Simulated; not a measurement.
# Relaxation around Te on the F site in BaLiF₃

Te on the F site in BaLiF₃, a crystal with space group Pm3̄m: neutral, in a supercell of 80 atoms whose total spin moment was set to 1 μB. The atoms were relaxed with PBEsol.

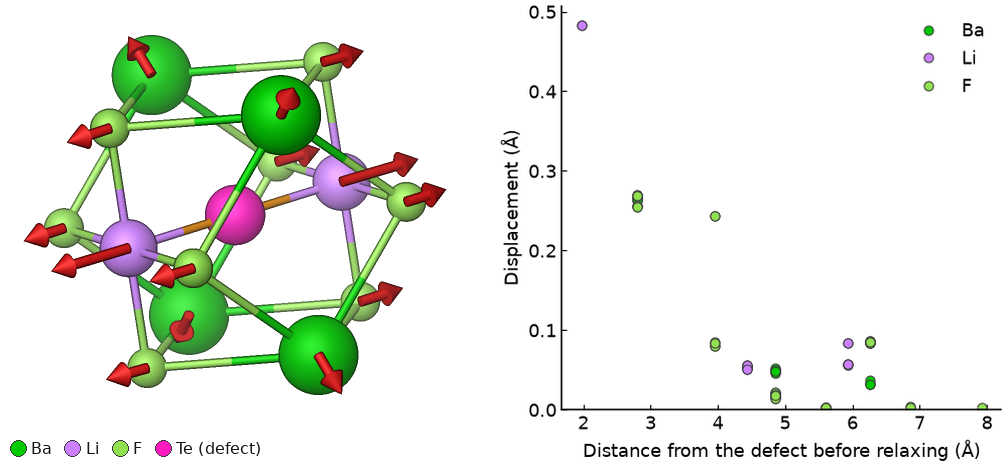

Left: the surroundings of the defect before relaxing, with arrows 3 times as long as the displacements. Right: how far each other atom moves.

The nearest neighbours of the Te atom are two Li. Their distance from it grows from 1.98 to 2.46 Å on average. The largest displacement of another atom is 0.48 Å; beyond 5.6 Å, half the shortest distance between a defect and its periodic image, no atom moves by more than 0.09 Å.

The run (relaxation of atoms, PBEsol, spin-polarised, Ba16Li16TeF47, 80 atoms, k-mesh 1×1×1, cutoff 420 eV) took 8.2 min on 4 threads of Arm Neoverse N1, shared host.
